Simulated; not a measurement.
# Travelling and decaying states in BaH₂

BaH₂ in the hexagonal space group P6₃/mmc, with a = 4.462 Å and c = 6.055 Å. The states were computed for this cell by PBE. Shown are waves along the normal of the (001) plane, without any component across it: on the right those that travel, on the left how fast the others decay. Energies count from the highest filled level.

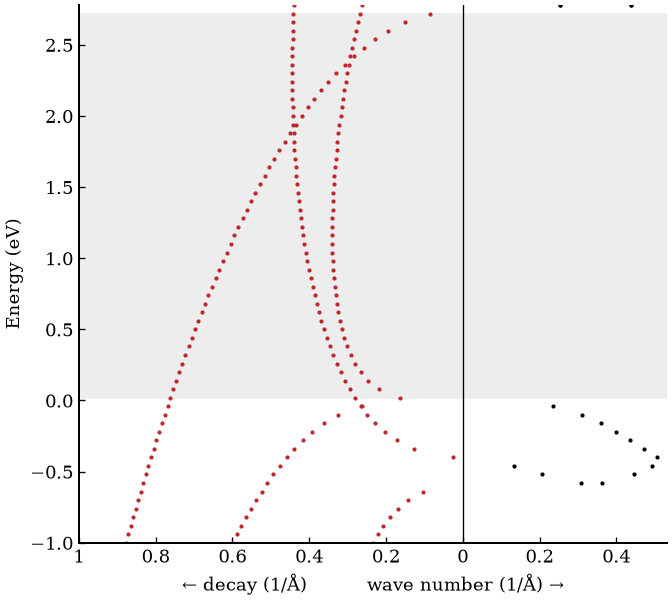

In the shaded range no wave travels along this direction; there every state dies off. The slowest one falls off by a factor e over 2.9 Å where it decays the fastest, 1.1 eV above the lower edge of that range. The chance to tunnel goes with the square of the amplitude: a layer 1.5 nm thick passes of the order of exp(−2 × 0.34 × 15) = 4 × 10⁻⁵ of the waves at that energy. PBE makes the gap too small as a rule, and with it the decay.

The run (SCF and transmission, PBE, BaH2, 6 atoms, k-mesh 6×6×4, cutoff 420 eV) took 35 s on 2 threads of Arm Neoverse N1, shared host.
